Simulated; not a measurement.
# Single-point calculation of AgPt

AgPt (2 atoms in the cell), computed with DFT PBEsol, scalar-relativistic, plane waves, PAW, no spin polarisation.

The structure derives from a Materials Project entry. It belongs to a series of runs on one base structure; here: bands on a fine mesh, Fermi surface. Figures and captions count atoms from 1; the log counts them from 0 in places.

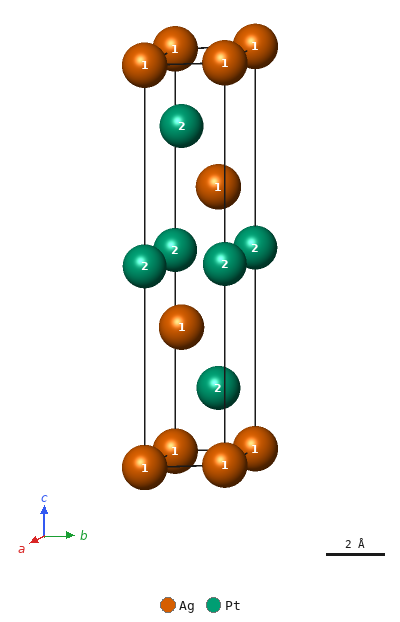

The structure (spheres-only view of the cell 3 times as large as that of the calculation, set on its symmetry axes, seen slightly off an axis; atoms are numbered from 1 in the order of the input). An atom can appear more than once, as a periodic image.

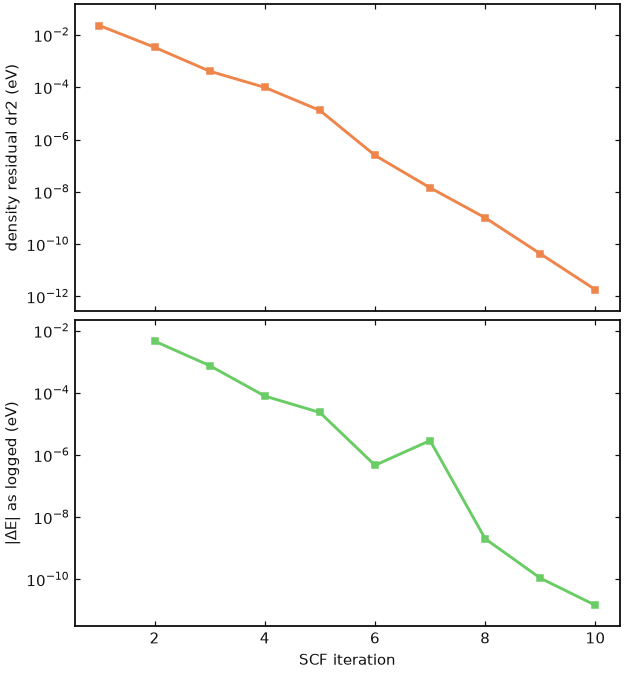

Convergence of the self-consistent field: density residual dr2 and size of the energy change against the SCF iteration. The residual falls at every step.

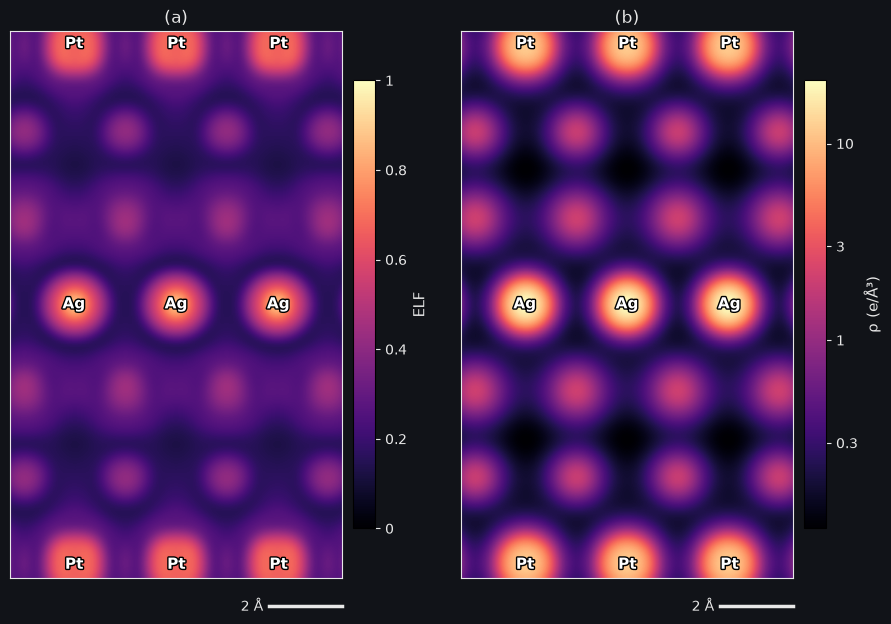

(a) electron localisation function; (b) valence electron density on the (100) plane of the conventional cell. Ag–Ag (2.80 Å): ρ at the midpoint is about 0.24 e/Å³; the ELF is about 0.15 at the midpoint; no localised pair between them. Pt–Pt (2.80 Å): the density is about 0.36 e/Å³ at the midpoint; the ELF is about 0.30 at the midpoint; no shared electron pair. Away from the nuclei the density in this plane falls to 0.11 e/Å³ at its lowest. The strong features right at Ag and Pt lie inside the PAW spheres (semicore, d or f shells) and say nothing about bonding. In a PAW calculation such maps are meaningful between the atoms, not at the nuclei.

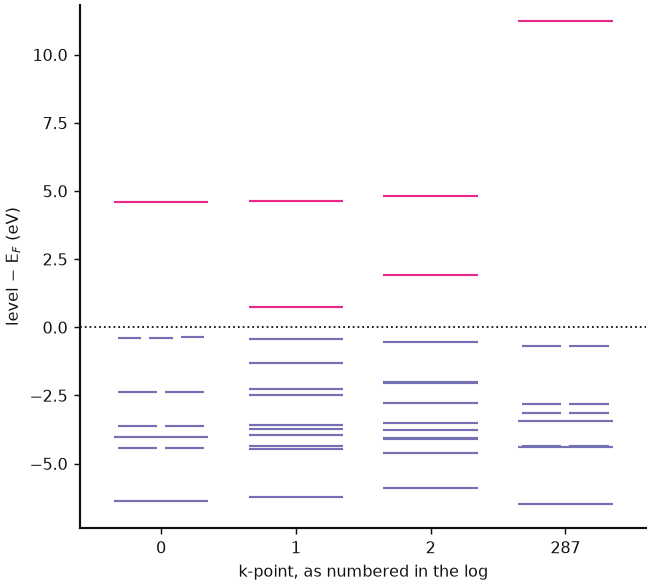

Kohn–Sham levels near the Fermi level (dotted) at the few k-points that the log prints; levels within 0.02 eV of each other stand side by side. The system is metallic on the full mesh.

These pictures come from the run below.

Input
```yaml
crystal:
  lattice:
    - [1.3976734341, 0.8069471334, 4.7465000803]
    - [-1.3976734341, 0.8069471334, 4.7465000803]
    - [0.0, -1.6138942668, 4.7465000803]
  atoms:
    - { symbol: Ag, position: [0.0, 0.0, 0.0] }
    - { symbol: Pt, position: [0.5, 0.5, 0.5] }
basis:
  ecutwfc: 420
  ecutrho_ratio: 4
kpoints:
  mp_grid: { grid: [14, 14, 14] }
hamiltonian:
  xc: pbesol
scf:
  occupations: { method: gaussian, width: 0.05 }
output:
  forces: true
  stress: true
  eigenvalues: true
  eigenstates:
    nscf_kmesh: { grid: [24, 24, 24] }
    de_dk: true
    e_range: [-2.5, 2.5]
  write_density: true
  write_potential: true
  elf: true
  volumetric_format: npy
```

Run as:
```bash
dft run input.yaml --threads 4 --pin off --max-ram 9216MiB --backend cpu --events-out ev --progress --plain --runs-dir out
```

The program's output
```
basis.fft_grid_basis auto: the FFT boxes are laid along the combinations [[1, -1, 0], [0, 1, 0], [0, -1, 1]] of the cell's own vectors, 2.795, 5.013 and 2.795 Å long. The dense box has 20×36×20 points. Along the cell's own vectors, as sized, it would have 36×36×36, 3.24 times as many. Of the 12 symmetry operations that the crystal satisfies within crystal.symmetry.tolerance (time reversal apart; of a slab, those that keep its plane) the dense box along the cell's own vectors carries 12, and the one as laid loses 8 of those. basis.fft_grid_basis: typed keeps the cell's own vectors: state it where this run's energies or levels are differenced outside the engine with another run's, or held beside a run that keeps those vectors. Those combinations have planes normal to reciprocal vector 3, as the cell's own vectors have. Each planar average written beside output.write_density, output.write_potential has a row for each plane of the box: 20. The volumetric files lie along those combinations, not along the cell's own vectors: a cube or XSF file states them, and fields.json those of NumPy files.
Engine: dft, aarch64-unknown-linux-gnu
Pseudopotentials: kind: paw
Pseudopotential: Ag, paw, valence charge 19, recommended cutoff 420 eV (normal), Ag.paw
Pseudopotential: Pt, paw, valence charge 18, recommended cutoff 420 eV (normal), Pt.paw
Functional definition: PBEsol
  exchange = pbesol_x
  correlation = pbesol_c
Crystal: 2 atoms, lattice volume = 32.120 Å³
Basis set: ecut = 420 eV, 645 PW (Γ), FFT grids on a1−a2, a2, −a2+a3, exchange–correlation on 40×72×40 points (8 copies of the dense FFT grid, shifted against one another)
Bands: 23, of which v1, the nominal top of the filled ones, is band 19 counted from 1 (18 counted from 0)
Symmetry: 12 space group operations
Space group: R-3m (ITA 166), of the structure as read, at distance tolerance 3.2e-5 Å
k-points: 288 of 2744
Non-local potential: Ag, projectors of the file, l = 0: 3, l = 1: 2, l = 2: 2, l = 3: 1
Non-local potential: Pt, projectors of the file, l = 0: 3, l = 1: 2, l = 2: 2, l = 3: 1
PAW form: soft (Blöchl's): semilocal exchange-correlation on the pseudo side does not see the compensation charge
PAW frozen core: Ag, regenerated for the run's functional, and the local potential with it (the file was generated under x = pbe(κ = 0.804, μ = 0.2195149727645171), c = pbe(β = 0.06672455060314922))
PAW frozen core: Pt, regenerated for the run's functional, and the local potential with it (the file was generated under x = pbe(κ = 0.804, μ = 0.2195149727645171), c = pbe(β = 0.06672455060314922))
PAW one-centre angular grid: Ag, 590 points (default); XC on 64 Gauss nodes
PAW one-centre angular grid: Pt, 590 points (default); XC on 64 Gauss nodes
Initial density: superposition of atomic densities (neutral atoms: chi_scale 0, normalization atom), corrected by the library's trained network
Initial wavefunctions: pseudopotential atomic-orbital guess
Functional: x = pbesol(κ = 0.804, μ = 0.12345679012345678), c = pbesol(β = 0.046)
SCF iter   1: F=—  HF=-19906.158669 eV  |F-HF|=—  |Δ(HF+E_count)|=         —  Δρ=8.99e-3  dr2=2.28e-2  ethr=1.77e-3  ⟨swp⟩=5.0  Hψ=25350  notcnv=0
preconditioner: auto → Kerker (q_TF=auto, 2.793 Å⁻¹)  [metal: Δε(μ)=0.014 eV  Ē_g=11.011 eV  σ=0.050 eV  W_gap=0.16  n_scr=16 (ndim 8)  ℏωp=30.0 eV  f_vac=0.000  D(μ)=0.89/eV (n_scr^D=2)]
SCF iter   2: F=—  HF=-19906.154022 eV  |F-HF|=—  |Δ(HF+E_count)|=   4.65e-3  Δρ=3.35e-3  dr2=3.37e-3  ethr=6.16e-5  ⟨swp⟩=2.6  Hψ=13341  notcnv=0  defer=103
SCF iter   3: F=—  HF=-19906.153265 eV  |F-HF|=—  |Δ(HF+E_count)|=   7.57e-4  Δρ=1.11e-3  dr2=4.11e-4  ethr=9.12e-6  ⟨swp⟩=2.2  Hψ=9090  notcnv=0  defer=103
SCF iter   4: F=—  HF=-19906.153186 eV  |F-HF|=—  |Δ(HF+E_count)|=   7.94e-5  Δρ=3.45e-4  dr2=9.86e-5  ethr=1.11e-6  ⟨swp⟩=2.3  Hψ=10297  notcnv=0  defer=103
SCF iter   5: F=—  HF=-19906.153162 eV  |F-HF|=—  |Δ(HF+E_count)|=   2.35e-5  Δρ=1.29e-4  dr2=1.30e-5  ethr=2.66e-7  ⟨swp⟩=1.0  Hψ=6481  notcnv=0  defer=103
SCF iter   6: F=—  HF=-19906.153162 eV  |F-HF|=—  |Δ(HF+E_count)|=   4.69e-7  Δρ=3.39e-5  dr2=2.48e-7  ethr=3.53e-8  ⟨swp⟩=2.2  Hψ=8666  notcnv=0  defer=103
SCF iter   7: F=—  HF=-19906.153159 eV  |F-HF|=—  |Δ(HF+E_count)|=   2.93e-6  Δρ=6.30e-6  dr2=1.43e-8  ethr=6.70e-10  ⟨swp⟩=2.1  Hψ=10660  notcnv=0  defer=103
SCF iter   8: F=—  HF=-19906.153159 eV  |F-HF|=—  |Δ(HF+E_count)|=   2.02e-9  Δρ=1.60e-6  dr2=1.02e-9  ethr=3.86e-11  ⟨swp⟩=2.1  Hψ=8947  notcnv=0  defer=103
SCF iter   9: F=—  HF=-19906.153159 eV  |F-HF|=—  |Δ(HF+E_count)|=  1.09e-10  Δρ=3.77e-7  dr2=4.29e-11  ethr=2.75e-12  ⟨swp⟩=2.2  Hψ=9407  notcnv=0  defer=103
SCF iter  10: F=-19906.153159 eV  HF=-19906.153159 eV  |F-HF|=3.64e-12  |Δ(HF+E_count)|=  1.46e-11  Δρ=7.39e-8  dr2=1.81e-12  ethr=1.00e-12  ⟨swp⟩=6.4  Hψ=28551  notcnv=0
SCF 1 converged in 10 iterations: F = -19906.153159 eV  dr2 = 1.81e-12
  greatest PAW one-centre occupation: 1.001 electrons in one spin orbital (limit 2), on the Ag atom at site 0 (counted from 0), in its partial waves of l = 0
NSCF: frozen V_eff on 1313 k-points
SCF converged after 10 iterations
Free energy (F): -19906.153159 eV
Harris-Foulkes:  -19906.153159 eV  (|F-HF|=3.64e-12)
Internal energy: -19906.152051 eV  (E = F + TS)
E sigma→0 (E₀):  -19906.152605 eV
Entropy (-TS):   -0.001108 eV (-0.554 meV/atom)
Fermi energy:    19.570936 eV
--- Per-component energies (eV) ---
  E_band       = -370.696168
  E_kinetic    = 1164.496044
  E_local      = -3658.532690  (includes V_loc(G=0)·N_el)
  E_nonlocal   = 285.945287
  E_hartree    = 1537.941429
  E_xc         = -443.685260
  E_vxc        = -536.336730  (∫ρ·V_xc dr)
  E_paw        = -13150.901743  (= ΣΔE_a)
  E_vpaw       = -702.151422  (= ΣTr[D̂ρ^β])
  E_aug_tail   = 0.000485  (compensation charges beyond the density's cutoff)
  E_ewald      = -5642.025323
  E_core_change = 0.609720  (= ΣΔE_core)
  E_smearing   = -0.001108  (= −TS)
  E_closure    = -0.000000  (closes the sum)
  Σ components = -19906.153159   (vs F -19906.153159, Δ=0.00e0)
--- Forces (eV/Å), atoms counted from 1 ---
  atom   1  Ag    -0.00000000     0.00000000    -0.00000000
  atom   2  Pt     0.00000000     0.00000000     0.00000000
  max |Σ_I F_I| component: 3.16e-29 eV/Å
--- Stress (GPa, compression-positive) ---
       -4.818190       0.000000      -0.000000
        0.000000      -4.818190       0.000000
        0.000000       0.000000      -5.866920
  P = ⅓ Tr σ = -5.1678 GPa (-51.678 kbar)
--- Band table (eV; the first three rows and the last of 288) ---
  k-point 0: bands = ["-78.3038", "-71.9479", "-35.4339", "-35.3718", "-35.3718", "-32.3900", "-32.3900", "-32.3395", "10.9011", "13.2032", "15.1468", "15.1468", "15.5551", "15.9567", "15.9567", "17.2113", "17.2113", "19.1968", "19.1968", "19.2018", "24.1758", "34.7810", "35.3175"]
  k-point 1: bands = ["-78.3028", "-71.9470", "-35.4326", "-35.3811", "-35.3741", "-32.4066", "-32.3941", "-32.3377", "11.0770", "13.3302", "15.0898", "15.2316", "15.6194", "15.8428", "15.9896", "17.0872", "17.2948", "18.2446", "19.1506", "20.3307", "24.2083", "34.9825", "35.4733"]
  k-point 2: bands = ["-78.3001", "-71.9444", "-35.4288", "-35.4069", "-35.3806", "-32.4530", "-32.4056", "-32.3326", "11.5825", "13.6705", "14.9546", "15.4746", "15.5220", "15.8058", "16.0545", "16.7863", "17.5239", "17.5720", "19.0215", "21.5030", "24.3906", "34.6626", "35.9449"]
  k-point 287: bands = ["-78.3038", "-71.9479", "-35.4297", "-35.3718", "-35.3718", "-32.3901", "-32.3901", "-32.3454", "12.0756", "13.0820", "15.1889", "15.2304", "15.2304", "16.1258", "16.4409", "16.4409", "16.7719", "16.7719", "18.8724", "18.8724", "30.8049", "31.9719", "35.6894"]
--- Fermi surface from the table of eigenstates, both spin states counted (twice the sheets' area in a run without spin) ---
  How far the three rows differ hints at the mesh's error and does not bound it.
  reading                E - E_F (eV)   area (Å⁻²)  resistivity times mean free path along x, y, z (Ω·m²), under one mean free path over the surface
  by tetrahedra                0.1006       34.212  7.5786e-16  7.5786e-16  1.3924e-15
  by the states' slopes  not read: the table lacks a row of a band that the level cuts (widen output.eigenstates.e_range, raise output.eigenstates.top_band)
  on every second point        0.0998       32.077  8.0789e-16  8.0789e-16  1.4878e-15
```

Results in brief

```csv
quantity,value
outcome,converged
space group (tolerance 0.01 Å),R-3m (166)
electrons treated,37
free energy,−19906.1532 eV
Fermi energy,19.571 eV
gap on the k-point mesh,none (metallic)
pressure,−5.17 GPa
largest force (length of the vector),under 0.001 eV/Å
hardware,"4 threads of Arm Neoverse V1, 24 GiB of memory available, shared host"
wall time,15 s (CPU time 56 s)
peak memory,0.75 GiB
```

Remarks

Spin–orbit coupling is left out, which matters for Pt. The cell is under a tension of 5.2 GPa at this level, so it is not at its equilibrium volume.
